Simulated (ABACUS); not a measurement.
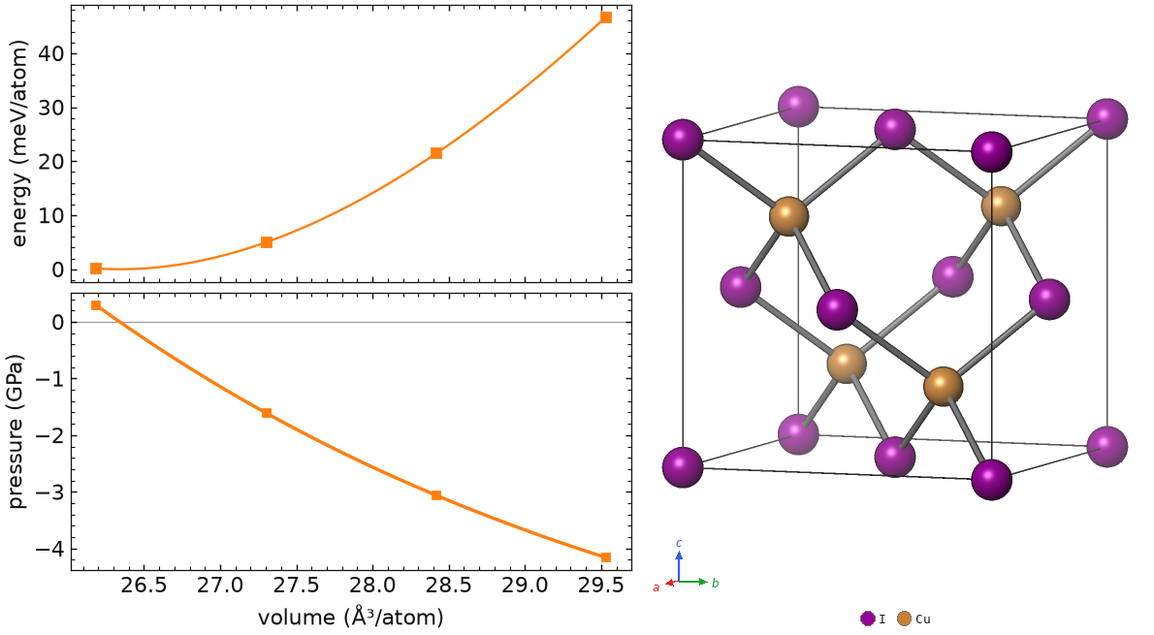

The figure shows the energy and pressure against volume for CuI, space group F-43m (No. 216). The conventional cell is drawn beside the plot.

Cell as given: a = 4.287 Å, b = 4.287 Å, c = 4.287 Å, α = 60.00°, β = 60.00°, γ = 60.00°; 2 atoms.

How it was computed, with ABACUS 3.10.1: DFT in plane waves or numerical atomic orbitals with pseudopotentials, no spin polarisation; energies at scaled volumes of the given cell, shape and fractions fixed, counted from the fit's minimum, third-order Birch-Murnaghan fit. Level: PBEsol.

k mesh 6×6×6; occupations Fermi–Dirac; smearing width 0.05 eV; potentials PseudoDojo NC SR 0.4 PBEsol stringent; wave cutoff 1429 eV; density cutoff 5714 eV; program settings basis pw.

**How stiff is the solid, and where is its volume at rest?**

A third-order Birch–Murnaghan fit gives V0 = 26.34 Å³/atom, B0 = 49.2 GPa and B′ = 5.3.

**How does the pressure vary with volume?**

It falls from 0.29 GPa at volume 26.19 Å³/atom to −4.16 GPa at 29.53 Å³/atom, and changes sign near 26.4 Å³/atom.

Timing: 4 of the runs behind this (PBEsol equation of state; inputs of 2 atoms) took 16 to 24 s of wall time each, on 4 MPI ranks of AMD EPYC 7R43 (Zen 3). The hosts were shared with other jobs, which can slow a run.
